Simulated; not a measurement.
# Magnons of EuSi₂

EuSi₂ in the hexagonal space group P6/mmm, with a = 4.052 Å and c = 4.482 Å. Magnons computed with LDA with a Hubbard term (U − J = 6.0 eV on Eu, a chosen value on which the result depends), from exchange couplings between the atomic moments.

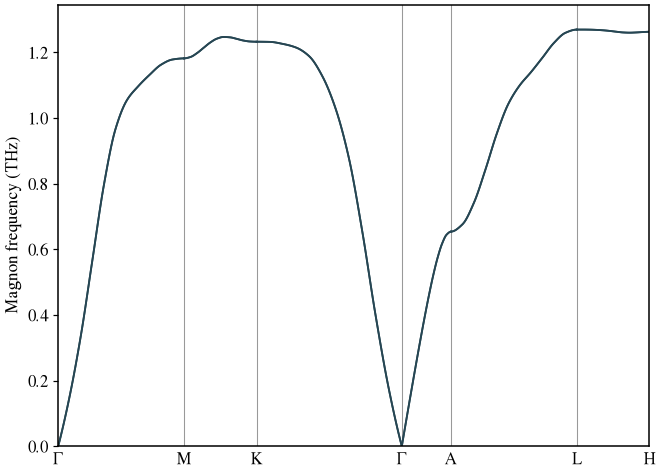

The order computed is antiferromagnetic, with moments of 6.89 μB on Eu. It is the lowest of the few orders that were tried for this material, which needn't be the order found in nature. Two branches, one for each magnetic atom of the cell and coinciding, reach up to 1.27 THz, at L. From Γ towards M the energy starts out roughly in proportion to the wavevector, as it should in an antiferromagnet. The path runs in the Brillouin zone of the magnetic cell, which is smaller than that of the crystal. The calculation is adiabatic: no gap from magnetic anisotropy, and no damping, which in a metal can wash out the upper branches.

Measured cost: 9.6 min on 2 threads of Arm Neoverse V2, shared host (SCF, exchange couplings and bands, from a saved state, LDA+U, spin-polarised, EuSi2, 6 atoms, k-mesh 10×10×4, cutoff 420 eV). The earlier runs whose files it reads are not counted.
